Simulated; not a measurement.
SiNH$_{5}$O: geometry relaxation

SiNH$_{5}$O, computed with RKS PBE0-D4/def2-TZVP.

Figures and captions count atoms from 1; the log counts them from 0 in places.

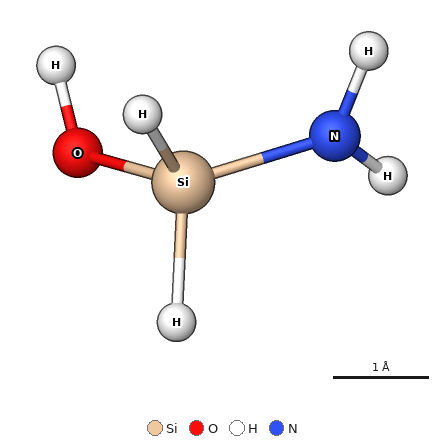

The structure as given in the input (ball-and-stick view, seen at a tilt).

**Results in brief**

```csv
quantity,value
outcome,converged
total energy,−11492.7876 eV
mean-field energy,−11492.6926 eV
dispersion energy,−0.0949 eV
SCF solution under orbital rotations,stable
largest force (length of the vector) at the end,0.001 eV/Å
dipole moment,2.40 D
hardware,"8 threads of Intel Xeon, 31 GiB of memory available, shared host"
wall time,4.3 s (CPU time 25 s)
peak memory,0.49 GiB
```

**Input**
```yaml
crystal:
  periodic: [false, false, false]
  atoms:
    - {symbol: Si, position_ang: [-0.928476, -0.184570, 0.201722]}
    - {symbol: O, position_ang: [-0.185549, 1.281736, 0.507105]}
    - {symbol: H, position_ang: [-1.588665, 0.073347, -1.093016]}
    - {symbol: H, position_ang: [-1.866521, -0.475528, 1.313770]}
    - {symbol: N, position_ang: [0.103114, -1.527467, 0.077584]}
    - {symbol: H, position_ang: [0.205922, 1.401026, 1.375335]}
    - {symbol: H, position_ang: [0.318807, -2.118117, 0.862028]}
    - {symbol: H, position_ang: [0.771905, -1.624036, -0.669074]}
basis:
  gaussian: {orbitals: def2-TZVP}
hamiltonian: {xc: pbe0, dispersion: d4}
relax: {f_tol: 0.005, max_steps: 200}
```

Launch command:
```bash
dft run in.yaml --threads 8 --pin off --events-out ev --progress --plain --max-ram 19148MiB
```

**The program's output**
```
Functional definition: PBE0
  name "PBE0"
  cite "Adamo & Barone, J. Chem. Phys. 110, 6158 (1999) doi:10.1063/1.478522"
  cite "Perdew, Burke & Ernzerhof, Phys. Rev. Lett. 77, 3865 (1996) doi:10.1103/PhysRevLett.77.3865"
  parent pbe
  parameter a = 0.25
  parameter kappa = 0.804
  parameter beta = 0.06672455060314922
  exchange = (1 - a)*pbe_x(kappa = kappa, mu = beta*pi^2/3) + a*exact_x
  correlation = pbe_c(beta = beta)
794 factors; their error is unknown
mean field evaluation 1: about -11483.4077 eV, gradient 7.4e1 eV
mean field evaluation 2: about -11471.3240 eV, gradient 1.0e2 eV
mean field evaluation 4: about -11492.5897 eV, gradient 5.3e0 eV
mean field evaluation 8: about -11492.6398 eV, gradient 2.4e-2 eV
mean field evaluation 16: about -11492.6795 eV, gradient 3.8e-5 eV
mean field -11492.67951559 eV, -422.3481821799 hartree, gradient 3.8e-5 eV, S^2 0.000000; 0 other end points of the search recorded, 0 dependent functions left out
the calculation of the forces begins
reference -11492.67954307 eV, -422.3481831897 hartree; 17, 17 occupied and 112, 112 virtual orbitals, 794 factors
relax step   1: F+E_penalty+E_count = -11492.77434555 eV  Δ(F+E_penalty+E_count) = +0.000e0 eV  max|allowed force component| = 8.278e-1 eV/Å  Δτ_max = 0.0000 Å  (25 SCF iters, accepted)
these checks for a lower state are left out or cut short: starts, cluster_reference, orbital_swaps, neighbouring_geometries, increment
794 factors; their error is unknown
mean field -11492.68809833 eV, -422.3484975899 hartree, gradient 1.1e-5 eV, S^2 0.000000; 0 other end points of the search recorded, 0 dependent functions left out
the calculation of the forces begins
reference -11492.68812579 eV, -422.3484985991 hartree; 17, 17 occupied and 112, 112 virtual orbitals, 794 factors
relax step   2: F+E_penalty+E_count = -11492.78290926 eV  Δ(F+E_penalty+E_count) = -8.564e-3 eV  max|allowed force component| = 4.716e-1 eV/Å  Δτ_max = 0.0185 Å  (29 SCF iters, accepted)
these checks for a lower state are left out or cut short: starts, cluster_reference, orbital_swaps, neighbouring_geometries, increment
794 factors; their error is unknown
mean field -11492.69155509 eV, -422.3486246235 hartree, gradient 1.1e-5 eV, S^2 0.000000; 0 other end points of the search recorded, 0 dependent functions left out
the calculation of the forces begins
reference -11492.69158252 eV, -422.3486256316 hartree; 17, 17 occupied and 112, 112 virtual orbitals, 794 factors
relax step   3: F+E_penalty+E_count = -11492.78643187 eV  Δ(F+E_penalty+E_count) = -3.523e-3 eV  max|allowed force component| = 5.684e-2 eV/Å  Δτ_max = 0.0133 Å  (29 SCF iters, accepted)
these checks for a lower state are left out or cut short: starts, cluster_reference, orbital_swaps, neighbouring_geometries, increment
794 factors; their error is unknown
mean field evaluation 32: about -11492.6527 eV, gradient 5.0e-4 eV
mean field -11492.69193616 eV, -422.3486386275 hartree, gradient 1.1e-5 eV, S^2 0.000000; 0 other end points of the search recorded, 0 dependent functions left out
the calculation of the forces begins
reference -11492.69196361 eV, -422.3486396361 hartree; 17, 17 occupied and 112, 112 virtual orbitals, 794 factors
relax step   4: F+E_penalty+E_count = -11492.78678081 eV  Δ(F+E_penalty+E_count) = -3.489e-4 eV  max|allowed force component| = 2.242e-2 eV/Å  Δτ_max = 0.0069 Å  (30 SCF iters, accepted)
these checks for a lower state are left out or cut short: starts, cluster_reference, orbital_swaps, neighbouring_geometries, increment
794 factors; their error is unknown
mean field -11492.69232188 eV, -422.3486528023 hartree, gradient 1.1e-5 eV, S^2 0.000000; 0 other end points of the search recorded, 0 dependent functions left out
the calculation of the forces begins
reference -11492.69234933 eV, -422.3486538111 hartree; 17, 17 occupied and 112, 112 virtual orbitals, 794 factors
relax step   5: F+E_penalty+E_count = -11492.78717952 eV  Δ(F+E_penalty+E_count) = -3.987e-4 eV  max|allowed force component| = 3.496e-2 eV/Å  Δτ_max = 0.0271 Å  (28 SCF iters, accepted)
these checks for a lower state are left out or cut short: starts, cluster_reference, orbital_swaps, neighbouring_geometries, increment
794 factors; their error is unknown
mean field -11492.69227573 eV, -422.3486511065 hartree, gradient 1.1e-5 eV, S^2 0.000000; 0 other end points of the search recorded, 0 dependent functions left out
the calculation of the forces begins
reference -11492.69230317 eV, -422.3486521148 hartree; 17, 17 occupied and 112, 112 virtual orbitals, 794 factors
relax step   6: F+E_penalty+E_count = -11492.78714863 eV  Δ(F+E_penalty+E_count) = +3.090e-5 eV  max|allowed force component| = 7.418e-2 eV/Å  Δτ_max = 0.0081 Å  (31 SCF iters, rejected (line search))
these checks for a lower state are left out or cut short: starts, cluster_reference, orbital_swaps, neighbouring_geometries, increment
794 factors; their error is unknown
mean field -11492.69241200 eV, -422.3486561143 hartree, gradient 1.1e-5 eV, S^2 0.000000; 0 other end points of the search recorded, 0 dependent functions left out
the calculation of the forces begins
reference -11492.69243945 eV, -422.3486571231 hartree; 17, 17 occupied and 112, 112 virtual orbitals, 794 factors
relax step   7: F+E_penalty+E_count = -11492.78728300 eV  Δ(F+E_penalty+E_count) = -1.035e-4 eV  max|allowed force component| = 9.304e-3 eV/Å  Δτ_max = 0.0039 Å  (30 SCF iters, accepted)
these checks for a lower state are left out or cut short: starts, cluster_reference, orbital_swaps, neighbouring_geometries, increment
794 factors; their error is unknown
mean field evaluation 64: about -11492.6925 eV, gradient 1.1e-5 eV
mean field -11492.69249736 eV, -422.3486592513 hartree, gradient 1.1e-5 eV, S^2 0.000000; 0 other end points of the search recorded, 0 dependent functions left out
the calculation of the forces begins
reference -11492.69252481 eV, -422.3486602600 hartree; 17, 17 occupied and 112, 112 virtual orbitals, 794 factors
relax step   8: F+E_penalty+E_count = -11492.78739010 eV  Δ(F+E_penalty+E_count) = -1.071e-4 eV  max|allowed force component| = 2.201e-2 eV/Å  Δτ_max = 0.0143 Å  (29 SCF iters, accepted)
these checks for a lower state are left out or cut short: starts, cluster_reference, orbital_swaps, neighbouring_geometries, increment
794 factors; their error is unknown
mean field -11492.69255480 eV, -422.3486613621 hartree, gradient 1.1e-5 eV, S^2 0.000000; 0 other end points of the search recorded, 0 dependent functions left out
the calculation of the forces begins
reference -11492.69258225 eV, -422.3486623707 hartree; 17, 17 occupied and 112, 112 virtual orbitals, 794 factors
relax step   9: F+E_penalty+E_count = -11492.78746616 eV  Δ(F+E_penalty+E_count) = -7.606e-5 eV  max|allowed force component| = 2.083e-2 eV/Å  Δτ_max = 0.0108 Å  (29 SCF iters, accepted)
these checks for a lower state are left out or cut short: starts, cluster_reference, orbital_swaps, neighbouring_geometries, increment
794 factors; their error is unknown
mean field -11492.69258729 eV, -422.3486625560 hartree, gradient 1.1e-5 eV, S^2 0.000000; 0 other end points of the search recorded, 0 dependent functions left out
the calculation of the forces begins
reference -11492.69261474 eV, -422.3486635648 hartree; 17, 17 occupied and 112, 112 virtual orbitals, 794 factors
relax step  10: F+E_penalty+E_count = -11492.78751572 eV  Δ(F+E_penalty+E_count) = -4.956e-5 eV  max|allowed force component| = 1.969e-2 eV/Å  Δτ_max = 0.0120 Å  (29 SCF iters, accepted)
these checks for a lower state are left out or cut short: starts, cluster_reference, orbital_swaps, neighbouring_geometries, increment
794 factors; their error is unknown
mean field -11492.69259552 eV, -422.3486628585 hartree, gradient 1.3e-5 eV, S^2 0.000000; 0 other end points of the search recorded, 0 dependent functions left out
the calculation of the forces begins
reference -11492.69262297 eV, -422.3486638672 hartree; 17, 17 occupied and 112, 112 virtual orbitals, 794 factors
relax step  11: F+E_penalty+E_count = -11492.78752986 eV  Δ(F+E_penalty+E_count) = -1.415e-5 eV  max|allowed force component| = 7.505e-3 eV/Å  Δτ_max = 0.0020 Å  (21 SCF iters, accepted)
these checks for a lower state are left out or cut short: starts, cluster_reference, orbital_swaps, neighbouring_geometries, increment
794 factors; their error is unknown
mean field -11492.69259782 eV, -422.3486629429 hartree, gradient 7.2e-6 eV, S^2 0.000000; 0 other end points of the search recorded, 0 dependent functions left out
the calculation of the forces begins
reference -11492.69262526 eV, -422.3486639516 hartree; 17, 17 occupied and 112, 112 virtual orbitals, 794 factors
relax step  12: F+E_penalty+E_count = -11492.78753262 eV  Δ(F+E_penalty+E_count) = -2.756e-6 eV  max|allowed force component| = 9.983e-4 eV/Å  Δτ_max = 0.0005 Å  (20 SCF iters, accepted)
794 factors; their error is unknown
mean field evaluation 96: about -11492.5488 eV, gradient 7.3e0 eV
```

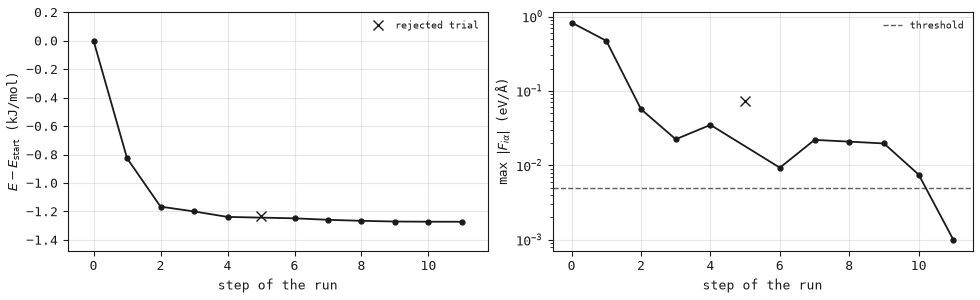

Progress of the relaxation, step by step (the first geometry is step 0 here and step 1 in the log).

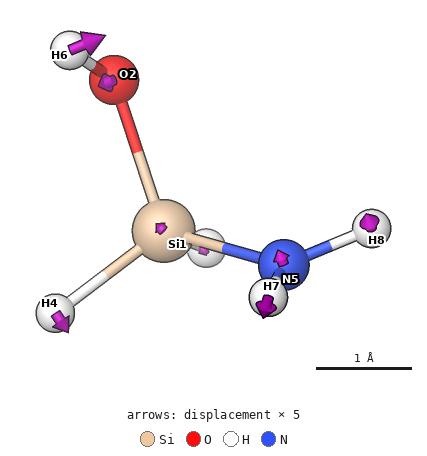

The starting structure with the displacements as pink arrows, magnified 5 times (ball-and-stick view, seen at a tilt). The two geometries are laid on each other by the best rigid fit. After 11 geometry steps the energy has fallen by 1.27 kJ/mol. Largest force component: 0.83 eV/Å at the start, 0.001 eV/Å at the end. The line search rejected the trial step at point 5 (counted from 0) and went back. H6 moves most after the best rigid fit: 0.085 Å. Largest moves by element: H 0.085 Å, O 0.045 Å, N 0.037 Å, Si 0.024 Å. Distances before and after: Si1–O2 1.672 → 1.649 Å, Si1–N5 1.698 → 1.705 Å. Among the angles that change: O2–Si1–H4 108.4° → 110.6°. (Atoms are counted from 1 in the order of the input.)

```
mean field -11492.69259782 eV, -422.3486629429 hartree, gradient 7.3e-6 eV, S^2 0.000000; 1 other end points of the search recorded, 0 dependent functions left out
the calculation of the forces begins
reference -11492.69262526 eV, -422.3486639516 hartree; 17, 17 occupied and 112, 112 virtual orbitals, 794 factors
Total energy: -11492.78756007 eV, -422.3521527413 hartree
Atom 0 at    -0.929652    -0.161827     0.209896 Å, force     0.000290     0.000363     0.000115 eV/Å
Atom 1 at    -0.226207     1.298336     0.515963 Å, force    -0.000436    -0.000998    -0.000138 eV/Å
Atom 2 at    -1.607520     0.074567    -1.083489 Å, force     0.000088     0.000116     0.000098 eV/Å
Atom 3 at    -1.876382    -0.524075     1.298226 Å, force     0.000278    -0.000088    -0.000074 eV/Å
Atom 4 at     0.121833    -1.499080     0.091401 Å, force    -0.000238     0.000629    -0.000126 eV/Å
Atom 5 at     0.274915     1.383400     1.328201 Å, force     0.000034     0.000329     0.000074 eV/Å
Atom 6 at     0.268567    -2.137049     0.853706 Å, force    -0.000111     0.000023    -0.000033 eV/Å
Atom 7 at     0.804984    -1.607881    -0.638450 Å, force     0.000094    -0.000375     0.000085 eV/Å
Dipole moment:     0.334773    -0.274204     0.248818 e Å
```

**Trajectory as extended XYZ (Å, eV, eV/Å), 12 frames, from step=1 to step=12**
```
8
Properties=species:S:1:pos:R:3:forces:R:3 step=1 energy=-11492.77435
Si   -0.9285   -0.1846    0.2017    0.3153   0.8278   0.2122
O    -0.1855    1.2817    0.5071   -0.2303  -0.4093  -0.0491
H    -1.5887    0.0733   -1.0930   -0.0393  -0.0558  -0.0388
H    -1.8665   -0.4755    1.3138   -0.0553  -0.1111  -0.0086
N     0.1031   -1.5275    0.0776    0.0677  -0.1892  -0.0553
H     0.2059    1.4010    1.3753   -0.0337  -0.0429  -0.0893
H     0.3188   -2.1181    0.8620    0.0001   0.0018  -0.0103
H     0.7719   -1.6240   -0.6691   -0.0245  -0.0213   0.0392
8
Properties=species:S:1:pos:R:3:forces:R:3 step=2 energy=-11492.78291
Si   -0.9207   -0.1727    0.2067    0.1346   0.4716   0.0912
O    -0.1868    1.2899    0.5085   -0.1857  -0.3071  -0.0473
H    -1.5894    0.0685   -1.0890   -0.0032  -0.0126  -0.0173
H    -1.8696   -0.4915    1.3050   -0.0029  -0.0298   0.0057
N     0.1026   -1.5255    0.0788    0.0505  -0.0966  -0.0291
H     0.2118    1.4057    1.3725    0.0076  -0.0095  -0.0198
H     0.3147   -2.1190    0.8619   -0.0006   0.0015   0.0003
H     0.7680   -1.6289   -0.6691   -0.0003  -0.0176   0.0164
8
Properties=species:S:1:pos:R:3:forces:R:3 step=3 energy=-11492.78643
Si   -0.9191   -0.1625    0.2076   -0.0427  -0.0568  -0.0192
O    -0.1992    1.2885    0.5097    0.0269   0.0549   0.0510
H    -1.5872    0.0713   -1.0911   -0.0054  -0.0065   0.0049
H    -1.8645   -0.4981    1.3058   -0.0070  -0.0010  -0.0088
N     0.1027   -1.5221    0.0799    0.0130  -0.0032  -0.0177
H     0.2182    1.3961    1.3657    0.0155   0.0213  -0.0179
H     0.3105   -2.1160    0.8638   -0.0067   0.0022   0.0062
H     0.7692   -1.6308   -0.6658    0.0065  -0.0109   0.0016
8
Properties=species:S:1:pos:R:3:forces:R:3 step=4 energy=-11492.78678
Si   -0.9195   -0.1623    0.2079   -0.0156  -0.0202  -0.0073
O    -0.2009    1.2914    0.5121   -0.0046  -0.0078   0.0224
H    -1.5898    0.0698   -1.0899    0.0035   0.0037   0.0019
H    -1.8679   -0.5008    1.3026    0.0020   0.0012  -0.0020
N     0.1036   -1.5218    0.0798    0.0054   0.0139  -0.0114
H     0.2247    1.3977    1.3641    0.0122   0.0130  -0.0122
H     0.3089   -2.1168    0.8635   -0.0058   0.0029   0.0051
H     0.7715   -1.6309   -0.6648    0.0030  -0.0066   0.0035
8
Properties=species:S:1:pos:R:3:forces:R:3 step=5 energy=-11492.78718
Si   -0.9247   -0.1637    0.2087   -0.0045   0.0078  -0.0350
O    -0.2120    1.2919    0.5167   -0.0029  -0.0031  -0.0099
H    -1.5959    0.0733   -1.0882    0.0024   0.0006   0.0077
H    -1.8736   -0.5097    1.2992   -0.0049  -0.0100   0.0104
N     0.1047   -1.5182    0.0789    0.0080   0.0019   0.0226
H     0.2477    1.3918    1.3510    0.0097   0.0014   0.0108
H     0.2996   -2.1150    0.8641   -0.0029  -0.0046  -0.0011
H     0.7848   -1.6239   -0.6549   -0.0050   0.0061  -0.0056
8
Properties=species:S:1:pos:R:3:forces:R:3 step=6 energy=-11492.78715 accepted=F
Si   -0.9244   -0.1638    0.2075   -0.0035  -0.0015  -0.0101
O    -0.2129    1.2924    0.5158   -0.0027  -0.0044  -0.0138
H    -1.5991    0.0738   -1.0873    0.0060   0.0003   0.0031
H    -1.8708   -0.5131    1.2992   -0.0096  -0.0059   0.0087
N     0.1072   -1.5172    0.0800   -0.0585   0.0742   0.0039
H     0.2504    1.3911    1.3484    0.0079  -0.0009   0.0077
H     0.2918   -2.1173    0.8637    0.0241  -0.0414   0.0239
H     0.7883   -1.6196   -0.6519    0.0362  -0.0204  -0.0233
8
Properties=species:S:1:pos:R:3:forces:R:3 step=7 energy=-11492.78728
Si   -0.9255   -0.1632    0.2077    0.0040  -0.0019   0.0025
O    -0.2131    1.2925    0.5166   -0.0011  -0.0012   0.0006
H    -1.5971    0.0741   -1.0884   -0.0004   0.0007   0.0005
H    -1.8733   -0.5131    1.2991   -0.0021   0.0004  -0.0012
N     0.1066   -1.5159    0.0808    0.0030   0.0076   0.0093
H     0.2509    1.3909    1.3490   -0.0004  -0.0035  -0.0055
H     0.2964   -2.1165    0.8645   -0.0009  -0.0014  -0.0090
H     0.7857   -1.6223   -0.6538   -0.0020  -0.0007   0.0028
8
Properties=species:S:1:pos:R:3:forces:R:3 step=8 energy=-11492.78739
Si   -0.9274   -0.1631    0.2084    0.0006  -0.0115   0.0123
O    -0.2185    1.2941    0.5169    0.0099   0.0067   0.0123
H    -1.6007    0.0750   -1.0863   -0.0028   0.0005  -0.0059
H    -1.8757   -0.5188    1.2979    0.0042   0.0039  -0.0047
N     0.1112   -1.5110    0.0838   -0.0159   0.0220   0.0124
H     0.2622    1.3884    1.3407   -0.0104  -0.0080  -0.0159
H     0.2867   -2.1221    0.8623    0.0065  -0.0053  -0.0112
H     0.7928   -1.6160   -0.6482    0.0079  -0.0083   0.0009
8
Properties=species:S:1:pos:R:3:forces:R:3 step=9 energy=-11492.78747
Si   -0.9290   -0.1626    0.2087    0.0049  -0.0108   0.0172
O    -0.2228    1.2958    0.5172    0.0139   0.0083   0.0135
H    -1.6041    0.0748   -1.0856   -0.0014   0.0012  -0.0028
H    -1.8762   -0.5217    1.2979    0.0005   0.0020  -0.0050
N     0.1154   -1.5060    0.0870   -0.0114   0.0145   0.0094
H     0.2698    1.3858    1.3345   -0.0155  -0.0090  -0.0208
H     0.2785   -2.1286    0.8591    0.0034   0.0017  -0.0128
H     0.7988   -1.6112   -0.6433    0.0056  -0.0078   0.0014
8
Properties=species:S:1:pos:R:3:forces:R:3 step=10 energy=-11492.78752
Si   -0.9296   -0.1620    0.2102    0.0027  -0.0062  -0.0001
O    -0.2256    1.2979    0.5159    0.0098   0.0016   0.0197
H    -1.6067    0.0748   -1.0834   -0.0008  -0.0008  -0.0020
H    -1.8775   -0.5242    1.2977    0.0036   0.0025   0.0003
N     0.1210   -1.5003    0.0911   -0.0069   0.0013   0.0127
H     0.2748    1.3844    1.3288   -0.0115  -0.0034  -0.0176
H     0.2706   -2.1365    0.8548   -0.0006   0.0096  -0.0144
H     0.8035   -1.6077   -0.6395    0.0037  -0.0045   0.0015
8
Properties=species:S:1:pos:R:3:forces:R:3 step=11 energy=-11492.78753
Si   -0.9299   -0.1619    0.2098    0.0029  -0.0015   0.0021
O    -0.2262    1.2982    0.5159    0.0045   0.0008   0.0068
H    -1.6074    0.0744   -1.0838   -0.0005   0.0001   0.0006
H    -1.8765   -0.5236    1.2984   -0.0007  -0.0008  -0.0009
N     0.1216   -1.4993    0.0914    0.0008  -0.0017   0.0020
H     0.2749    1.3832    1.3283   -0.0048  -0.0006  -0.0075
H     0.2690   -2.1373    0.8537   -0.0019   0.0046  -0.0038
H     0.8049   -1.6074   -0.6384   -0.0005  -0.0010   0.0007
8
Properties=species:S:1:pos:R:3:forces:R:3 step=12 energy=-11492.78753
Si   -0.9297   -0.1618    0.2099    0.0003   0.0004   0.0001
O    -0.2262    1.2983    0.5160   -0.0004  -0.0010  -0.0001
H    -1.6075    0.0746   -1.0835    0.0001   0.0001   0.0001
H    -1.8764   -0.5241    1.2982    0.0003  -0.0001  -0.0001
N     0.1218   -1.4991    0.0914   -0.0002   0.0006  -0.0001
H     0.2749    1.3834    1.3282    0.0000   0.0003   0.0001
H     0.2686   -2.1370    0.8537   -0.0001   0.0000   0.0000
H     0.8050   -1.6079   -0.6384    0.0001  -0.0004   0.0001
```

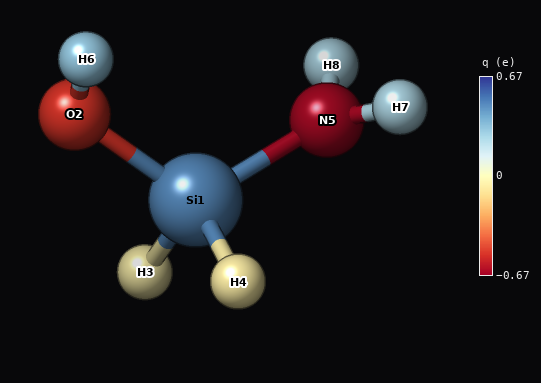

Mulliken charges, as the colour of each atom (ball-and-stick view, seen at a tilt; atoms are numbered from 1 in the order of the input; Mulliken charges depend strongly on the basis). By element: Si +0.47, O −0.52, H −0.07 to +0.32 and N −0.64 e.
